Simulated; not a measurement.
# Geometry relaxation, with input and output: Th2HN3 (part 1 of 2)

Th2HN3 (P3m1, 6 atoms in the cell), computed with DFT PBE, scalar-relativistic, plane waves, PAW, no spin polarisation.

The structure derives from a Materials Project entry.

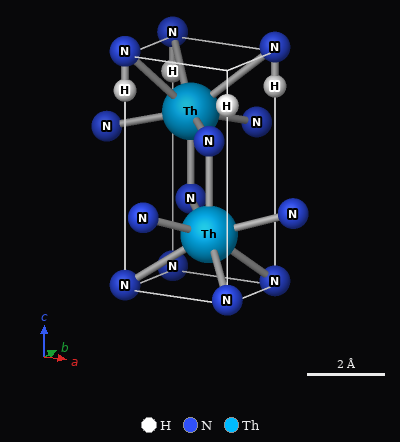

The input geometry (ball-and-stick view of the cell of the calculation, seen slightly off an axis; bonded neighbours outside the cell are drawn too).

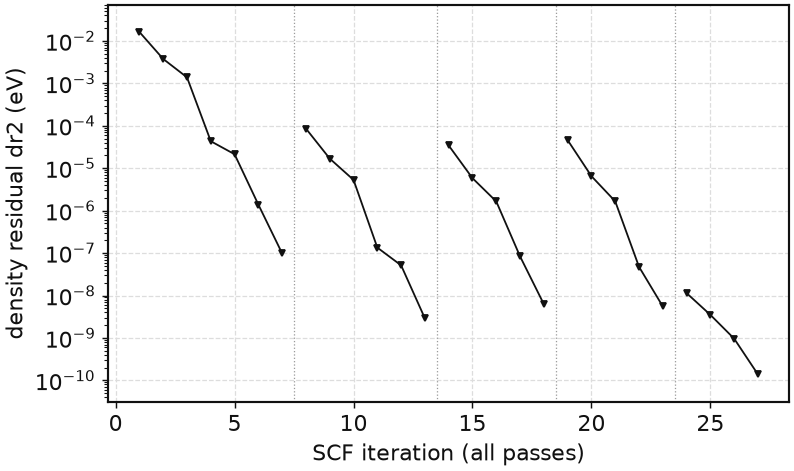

Convergence of the self-consistent field: density residual dr2 against the SCF iteration. The dotted lines part the SCF passes of the relaxation: geometry steps, rejected trials and re-solves on a re-selected basis. The 5 passes take 4 to 7 iterations each, 27 in all.

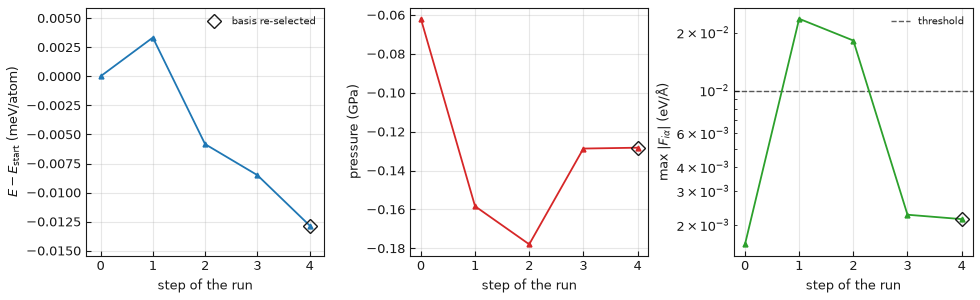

Progress of the relaxation, step by step (the first geometry is step 0 here and step 1 in the log). The atoms keep their places relative to the cell (all moves are under 0.005 Å). The space group stays P3m1 (No. 156). The energy falls by next to nothing (0.0 meV per atom) in 3 geometry steps. The largest force component goes from 0.0016 to 0.0022 eV/Å. Pressure: −0.06 GPa at the start and −0.13 GPa at the end. A last SCF at the same geometry on a re-selected plane-wave basis shifts the energy by next to nothing (0.0 meV per atom). (Atoms are counted from 1 in the order of the input.)

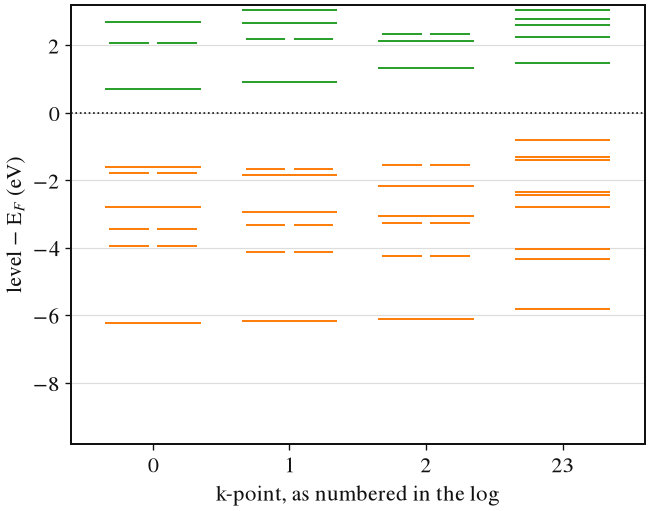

Kohn–Sham levels near the Fermi level (dotted) at the few k-points that the log prints; levels within 0.02 eV of each other stand side by side. Among these points the highest filled and lowest empty levels are 1.51 eV apart; the gap on the full mesh, 1.40 eV, has an edge at a point that isn't printed.

These pictures come from the run below.

Input
```yaml
crystal:
  lattice:
    - [4.0177345167, 0.0, 0.0]
    - [-2.0088672584, 3.4794601571, 0.0]
    - [0.0, 0.0, 6.1863672016]
  atoms:
    - { symbol: H, position: [0.0, 0.0, 0.8508657453] }
    - { symbol: "N", position: [0.6666666667, 0.3333333333, 0.6484758998] }
    - { symbol: "N", position: [0.3333333333, 0.6666666667, 0.354937871] }
    - { symbol: "N", position: [0.0, 0.0, 0.0180605449] }
    - { symbol: Th, position: [0.6666666667, 0.3333333333, 0.2502202155] }
    - { symbol: Th, position: [0.3333333333, 0.6666666667, 0.7274497234] }
basis:
  ecutwfc: 420
  ecutrho_ratio: 4
kpoints:
  mp_grid: { grid: [6, 6, 4] }
hamiltonian:
  xc: pbe
scf:
  occupations: { method: gaussian, width: 0.05 }
output:
  forces: true
  stress: true
  eigenvalues: true
relax:
  f_tol: 0.01
  max_steps: 40
  cell: { stress_tol: 0.1, fix: [volume] }
```

Run as:
```bash
dft run input.yaml --threads 8 --pin off --max-ram 12288MiB --backend cpu --events-out ev --progress --plain --runs-dir out
```

Output
```
Engine: dft, aarch64-unknown-linux-gnu
Pseudopotentials: kind: paw
Pseudopotential: H, paw, valence charge 1, recommended cutoff 420 eV (normal), H.paw
Pseudopotential: N, paw, valence charge 5, recommended cutoff 420 eV (normal), N.paw
Pseudopotential: Th, paw, valence charge 12, recommended cutoff 420 eV (normal), Th.paw
Functional definition: PBE
  parameter kappa = 0.804
  parameter beta = 0.06672455060314922
  exchange = pbe_x(kappa = kappa, mu = beta*pi^2/3)
  correlation = pbe_c(beta = beta)
Crystal: 6 atoms, lattice volume = 86.483 Å³
Basis set: ecut = 420 eV, 1701 PW (Γ), exchange–correlation on 54×54×90 points (8 copies of the dense FFT grid, shifted against one another)
Bands: 26, of which v1, the nominal top of the filled ones, is band 20 counted from 1 (19 counted from 0)
Symmetry: 6 space group operations
Space group: P3m1 (ITA 156), of the structure as read, at distance tolerance 4.4e-5 Å
k-points: 24 of 144 (time reversal used)
Non-local potential: H, projectors of the file, l = 0: 2, l = 1: 1
Non-local potential: N, projectors of the file, l = 0: 2, l = 1: 2, l = 2: 1
Non-local potential: Th, projectors of the file, l = 0: 3, l = 1: 2, l = 2: 2, l = 3: 3
PAW form: soft (Blöchl's): semilocal exchange-correlation on the pseudo side does not see the compensation charge
PAW one-centre angular grid: H, 110 points (default); XC on 64 Gauss nodes
PAW one-centre angular grid: N, 110 points (default); XC on 64 Gauss nodes
PAW one-centre angular grid: Th, 590 points (default); XC on 64 Gauss nodes
Initial density: superposition of atomic densities (neutral atoms: chi_scale 0, normalization atom), corrected by the library's trained network
Initial wavefunctions: pseudopotential atomic-orbital guess
Functional: x = pbe(κ = 0.804, μ = 0.2195149727645171), c = pbe(β = 0.06672455060314922)
SCF iter   1: F=—  HF=-27642.907883 eV  |F-HF|=—  |Δ(HF+E_count)|=         —  Δρ=5.64e-3  dr2=1.63e-2  ethr=1.77e-3  ⟨swp⟩=5.4  Hψ=2995  notcnv=0
preconditioner: auto → Resta (q_TF=auto, 2.399 Å⁻¹)  ε∞=5.1  [insulator: Δε(μ)=1.395 eV  Ē_g=11.886 eV  σ=0.050 eV  W_gap=1.00  n_scr=22 (ndim 8)  ℏωp=24.0 eV  f_vac=0.001  D(μ)=0.00/eV (n_scr^D=0)  ε∞_Penn≈5.1]
SCF iter   2: F=—  HF=-27642.909103 eV  |F-HF|=—  |Δ(HF+E_count)|=   1.22e-3  Δρ=3.12e-3  dr2=3.77e-3  ethr=4.08e-5  ⟨swp⟩=2.1  Hψ=1101  notcnv=0  defer=12
SCF iter   3: F=—  HF=-27642.910419 eV  |F-HF|=—  |Δ(HF+E_count)|=   1.32e-3  Δρ=1.33e-3  dr2=1.39e-3  ethr=9.43e-6  ⟨swp⟩=2.0  Hψ=833  notcnv=0  defer=12
SCF iter   4: F=—  HF=-27642.910552 eV  |F-HF|=—  |Δ(HF+E_count)|=   1.34e-4  Δρ=2.36e-4  dr2=4.34e-5  ethr=3.47e-6  ⟨swp⟩=2.0  Hψ=799  notcnv=0  defer=12
SCF iter   5: F=—  HF=-27642.910589 eV  |F-HF|=—  |Δ(HF+E_count)|=   3.69e-5  Δρ=1.51e-4  dr2=2.14e-5  ethr=1.08e-7  ⟨swp⟩=2.3  Hψ=1019  notcnv=0  defer=12
SCF iter   6: F=—  HF=-27642.910587 eV  |F-HF|=—  |Δ(HF+E_count)|=   2.57e-6  Δρ=4.00e-5  dr2=1.39e-6  ethr=5.36e-8  ⟨swp⟩=2.0  Hψ=863  notcnv=0  defer=12
SCF iter   7: F=-27642.910587 eV  HF=-27642.910587 eV  |F-HF|=7.93e-8  |Δ(HF+E_count)|=   3.84e-7  Δρ=1.03e-5  dr2=9.82e-8  ethr=2.50e-10  ⟨swp⟩=11.6  Hψ=3397  notcnv=0
SCF 1 converged in 7 iterations: F = -27642.910587 eV  dr2 = 9.82e-8
  greatest PAW one-centre occupation: 0.979 electrons in one spin orbital (limit 2), on the Th atom at site 4 (counted from 0), in its partial waves of l = 0
relax step   1: F+E_penalty+E_count = -27642.91058727 eV  Δ(F+E_penalty+E_count) = +0.000e0 eV  max|allowed force component| = 1.591e-3 eV/Å  Δτ_max = 0.0000 Å  P = -0.062 GPa  Ω = 86.483 Å³  fix = [volume]  reactions: volume -0.062 GPa  (7 SCF iters, dr2 threshold 1.00e-7 eV, accepted)
Basis set: ecut = 420 eV, 1725 PW (Γ), exchange–correlation on 54×54×90 points (8 copies of the dense FFT grid, shifted against one another)
Initial density: handed on by an earlier stage of this run
Initial wavefunctions: those handed on with the density
iter 1 solved again at ethr=2.34e-7 eV; its pass at ethr=3.10e-3 eV (dr2=9.35e-5 eV) is discarded
SCF iter   1: F=—  HF=-27642.910559 eV  |F-HF|=—  |Δ(HF+E_count)|=         —  Δρ=3.18e-4  dr2=8.60e-5  ethr=2.34e-7  ⟨swp⟩=3.1  Hψ=4432  notcnv=0
preconditioner: auto → Resta (q_TF=auto, 2.399 Å⁻¹)  ε∞=5.1  [insulator: Δε(μ)=1.400 eV  Ē_g=11.887 eV  σ=0.050 eV  W_gap=1.00  n_scr=22 (ndim 8)  ℏωp=24.0 eV  f_vac=0.000  D(μ)=0.00/eV (n_scr^D=0)  ε∞_Penn≈5.1]
SCF iter   2: F=—  HF=-27642.910569 eV  |F-HF|=—  |Δ(HF+E_count)|=   9.96e-6  Δρ=1.60e-4  dr2=1.69e-5  ethr=2.15e-7  ⟨swp⟩=2.0  Hψ=847  notcnv=0
SCF iter   3: F=—  HF=-27642.910567 eV  |F-HF|=—  |Δ(HF+E_count)|=   1.41e-6  Δρ=7.76e-5  dr2=5.32e-6  ethr=4.23e-8  ⟨swp⟩=2.1  Hψ=866  notcnv=0
SCF iter   4: F=—  HF=-27642.910567 eV  |F-HF|=—  |Δ(HF+E_count)|=   9.30e-8  Δρ=1.39e-5  dr2=1.35e-7  ethr=1.33e-8  ⟨swp⟩=2.2  Hψ=909  notcnv=0
SCF iter   5: F=—  HF=-27642.910567 eV  |F-HF|=—  |Δ(HF+E_count)|=   6.02e-8  Δρ=7.21e-6  dr2=5.15e-8  ethr=9.43e-11  ⟨swp⟩=7.9  Hψ=3120  notcnv=0
SCF iter   6: F=-27642.910567 eV  HF=-27642.910567 eV  |F-HF|=2.33e-10  |Δ(HF+E_count)|=   7.61e-9  Δρ=2.01e-6  dr2=2.90e-9  ethr=9.43e-11  ⟨swp⟩=5.0  Hψ=2019  notcnv=0
SCF 2 converged in 6 iterations: F = -27642.910567 eV  dr2 = 2.90e-9
relax step   2: F+E_penalty+E_count = -27642.91056717 eV  Δ(F+E_penalty+E_count) = +2.010e-5 eV  max|allowed force component| = 2.360e-2 eV/Å  Δτ_max = 0.0036 Å  P = -0.158 GPa  Ω = 86.483 Å³  energy of the carried Pulay correction = -2.355e-5 eV  fix = [volume]  reactions: volume -0.158 GPa  (6 SCF iters, dr2 threshold 3.77e-8 eV, accepted)
iter 1 solved again at ethr=9.50e-8 eV; its pass at ethr=3.10e-3 eV (dr2=3.80e-5 eV) is discarded
SCF iter   1: F=—  HF=-27642.910613 eV  |F-HF|=—  |Δ(HF+E_count)|=         —  Δρ=2.08e-4  dr2=3.44e-5  ethr=9.50e-8  ⟨swp⟩=2.5  Hψ=3905  notcnv=0
SCF iter   2: F=—  HF=-27642.910622 eV  |F-HF|=—  |Δ(HF+E_count)|=   9.27e-6  Δρ=1.04e-4  dr2=5.84e-6  ethr=8.60e-8  ⟨swp⟩=2.0  Hψ=825  notcnv=0
SCF iter   3: F=—  HF=-27642.910622 eV  |F-HF|=—  |Δ(HF+E_count)|=   5.24e-7  Δρ=4.36e-5  dr2=1.65e-6  ethr=1.46e-8  ⟨swp⟩=2.0  Hψ=868  notcnv=0
SCF iter   4: F=—  HF=-27642.910622 eV  |F-HF|=—  |Δ(HF+E_count)|=   2.34e-7  Δρ=1.02e-5  dr2=8.35e-8  ethr=4.14e-9  ⟨swp⟩=2.0  Hψ=872  notcnv=0
SCF iter   5: F=-27642.910622 eV  HF=-27642.910622 eV  |F-HF|=1.33e-9  |Δ(HF+E_count)|=   9.97e-9  Δρ=3.03e-6  dr2=6.25e-9  ethr=8.70e-11  ⟨swp⟩=8.2  Hψ=2963  notcnv=0
SCF 3 converged in 5 iterations: F = -27642.910622 eV  dr2 = 6.25e-9
relax step   3: F+E_penalty+E_count = -27642.91062159 eV  Δ(F+E_penalty+E_count) = -5.442e-5 eV  max|allowed force component| = 1.819e-2 eV/Å  Δτ_max = 0.0028 Å  P = -0.178 GPa  Ω = 86.483 Å³  energy of the carried Pulay correction = -1.893e-5 eV  fix = [volume]  reactions: volume -0.178 GPa  (5 SCF iters, dr2 threshold 3.48e-8 eV, accepted)
iter 1 solved again at ethr=1.28e-7 eV; its pass at ethr=3.10e-3 eV (dr2=5.10e-5 eV) is discarded
```

Time and hardware: the PBE fixed-volume relaxation behind this (6 atoms in its input) took 8.3 s (wall time) on 8 threads of Arm Neoverse N1, with a peak memory of 0.48 GiB. The host was shared with other jobs. The program was a development build.
